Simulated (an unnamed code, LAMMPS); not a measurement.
# Gap against volume in amorphous Al2O3 (155 atoms)

Density of this cell: 2.77 g/cm³. The cell holds 155 atoms: 62 Al and 93 O. Its edges and angles: a = 12.247 Å, b = 12.403 Å, c = 12.493 Å, α = 91.3°, β = 91.3°, γ = 90.2°. The starting structure: 155 atoms (62 Al, 93 O) placed at random at 2.7 g/cm³, melted at 5000 K for 10 ps at fixed volume with the Morse and Coulomb pair potential with partial charges (Pedone, Malavasi, Menziani, Cormack and Segre, J. Phys. Chem. B 110, 11780 (2006)). Quenched from 5000 K to 300 K at 20 K/ps and fixed volume, held 5 ps, then minimised at fixed cell.

Calculated with the unnamed code: Kohn-Sham DFT, PBE, PAW (set soft_2), plane waves; cutoff 420 eV, Γ point, fixed occupations. The relaxed cell was scaled evenly and the atoms were relaxed at each volume. The gap is that between the highest filled and the lowest empty Kohn-Sham level on the run's k-points.

```
volume (Å³/atom)  gap (eV)
          11.013               3.312
          11.503               3.247
          11.870                   ?
          12.237               3.141
          12.604               3.084
          12.971               3.028
```

Task: Fit a straight line in ln V to the rows given and interpolate to the withheld row.

**Working.**

A volume deformation potential makes the spacing linear in u = ln(V/V0), with V0 = 12.237 Å³ the relaxed volume; v is the spacing.

```
u = ln(V/V0)  v (eV)
   -0.105360  3.3123
  -0.0618757  3.2466
           0  3.1408
   0.0295589  3.0843
   0.0582694  3.0284
```

With n = 5: mean u = -0.0158816, mean v = 3.16248, Σ(u − ū)² = 0.017937, Σ(u − ū)(v − v̄) = -0.031114. Slope b = -0.031114 / 0.017937 = -1.7346; intercept a = v̄ − b ū = 3.1349.

At the withheld volume u = -0.03046, and v = a + b u.

Prediction at 11.870: 3.188 eV. The run gave 3.207 eV, so the fit is low by 0.019 eV (0.59 % of the value).

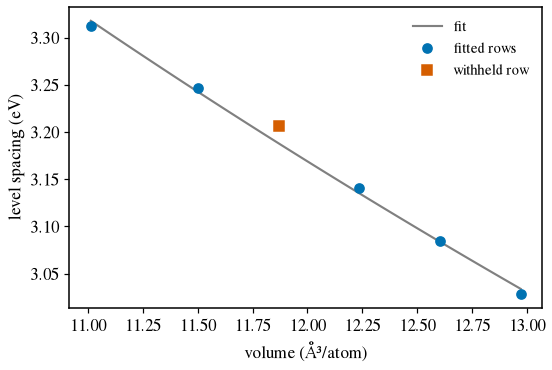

The fit, the rows that it rests on and the withheld row.

The slope, -1.73 eV, says that the spacing narrows on expansion. Among the rows given, the largest miss of the fit is at 12.237, by 0.0059 eV (2.1 % of the range of the table).

Limits: The table spans 16 % in volume, wide for a linear law. Semilocal functionals tend to put gaps under measured ones. Only the Γ point is sampled. Atoms move by up to 0.7 Å in these relaxations, so the structure changes along the series. Defect or tail levels can set the spacing of a disordered cell.

Wall times in the study that this comes from, which may hold more runs than are used here (unnamed code, PBE, Al2O3, 155 atoms, k-mesh 1×1×1, cutoff 420 eV), all on 4 threads of Arm Neoverse V2, shared host:

| run | runs | wall time |
| --- | --- | --- |
| SCF and DOS | 1 | 44 s |
| relaxation of atoms | 5 | 2.5 to 4.2 min each |

[Logs are printed without paths, hosts, clocks, repeated set-up lines and the standing remarks that a program may print on its own settings, such as how far it seeks lower states.]

[Hosts, paths, dates, database ids (printed as entryN), source tags and the programs' standing remarks are cut or masked in the printed files.]
